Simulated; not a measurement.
## Run report: C$_{4}$H$_{12}$Si, single-point calculation

- system: C$_{4}$H$_{12}$Si
- method: RKS BHLYP-d3bjatm/def2-SVP

Some settings of this run were made unusual or wrong on purpose. The geometry comes from this level: r2SCAN-D4/def2-SVP.

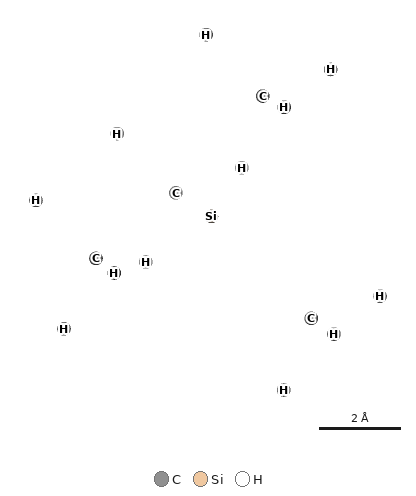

Fig. 1: The structure (stick view, seen at a tilt).

## Input file
```yaml
crystal:
  periodic: [false, false, false]
  atoms:
    - {symbol: C, position_ang: [-0.000134, -0.037117, 3.562225]}
    - {symbol: C, position_ang: [3.358783, 0.021966, -1.187025]}
    - {symbol: C, position_ang: [-1.687648, 2.916089, -1.157269]}
    - {symbol: C, position_ang: [-1.670974, -2.900908, -1.217931]}
    - {symbol: Si, position_ang: [0.000007, 0.000020, -0.000007]}
    - {symbol: H, position_ang: [0.969298, -1.726410, 4.303629]}
    - {symbol: H, position_ang: [-1.941049, -0.043838, 4.321157]}
    - {symbol: H, position_ang: [0.971361, 1.635164, 4.338672]}
    - {symbol: H, position_ang: [3.427550, 0.042998, -3.269812]}
    - {symbol: H, position_ang: [4.402851, -1.662301, -0.541774]}
    - {symbol: H, position_ang: [4.392694, 1.699273, -0.508160]}
    - {symbol: H, position_ang: [-1.718820, 2.998914, -3.239420]}
    - {symbol: H, position_ang: [-0.758890, 4.652147, -0.474126]}
    - {symbol: H, position_ang: [-3.664128, 2.960849, -0.497942]}
    - {symbol: H, position_ang: [-3.645940, -2.973022, -0.556502]}
    - {symbol: H, position_ang: [-0.729684, -4.645325, -0.574375]}
    - {symbol: H, position_ang: [-1.705297, -2.938482, -3.301340]}
basis:
  gaussian: {orbitals: def2-SVP}
hamiltonian: {xc: {name: BHLYP}, dispersion: d3bjatm}
scf: {omitted_lower_state_checks: [starts]}
```

Run as:
```bash
dft run in.yaml --threads 4 --pin off --events-out ev --progress --plain --max-ram 4787MiB
```

## Output
```
Functional definition: BHLYP
  name "BHLYP"
  cite "Becke, J. Chem. Phys. 98, 1372 (1993) doi:10.1063/1.464304"
  cite "Becke, Phys. Rev. A 38, 3098 (1988) doi:10.1103/PhysRevA.38.3098"
  cite "Lee, Yang & Parr, Phys. Rev. B 37, 785 (1988) doi:10.1103/PhysRevB.37.785"
  parameter a = 0.5
  exchange = (1 - a)*b88_x + a*exact_x
  correlation = lyp_c
these checks for a lower state are left out or cut short: starts
1626 factors; their error is unknown
mean field evaluation 1: about -12143.7279 eV, gradient 2.0e1 eV
mean field evaluation 2: about -12083.8816 eV, gradient 9.5e1 eV
mean field evaluation 4: about -12142.5406 eV, gradient 3.5e1 eV
mean field evaluation 8: about -12149.3563 eV, gradient 5.0e-3 eV
mean field -12149.35627562 eV, -446.4806079998 hartree, gradient 8.9e-6 eV, S^2 0.000000; 0 other end points of the search recorded, 0 dependent functions left out
reference -12149.35674100 eV, -446.4806251020 hartree; 25, 25 occupied and 109, 109 virtual orbitals, 1626 factors
Total energy: -12149.73274469 eV, -446.4944429827 hartree
Checks for a lower state left out: starts
```

## What the run reported

```json
{"quantity": "outcome", "value": "converged"}
{"quantity": "total energy", "value": "−12149.7327 eV"}
{"quantity": "mean-field energy", "value": "−12149.3567 eV"}
{"quantity": "dispersion energy", "value": "−0.3760 eV"}
{"quantity": "SCF solution under orbital rotations", "value": "stable"}
{"quantity": "hardware", "value": "4 threads of Arm Neoverse V2, 23 GiB of memory available, shared host"}
{"quantity": "wall time", "value": "1.1 s (CPU time 4 s)"}
{"quantity": "peak memory", "value": "0.33 GiB"}
```

## Diagnosis

A setting was made wrong on purpose: the coordinates are scaled as if typed in the wrong unit. The run converged all the same; its numbers are those of the faulty input and shouldn't be used.
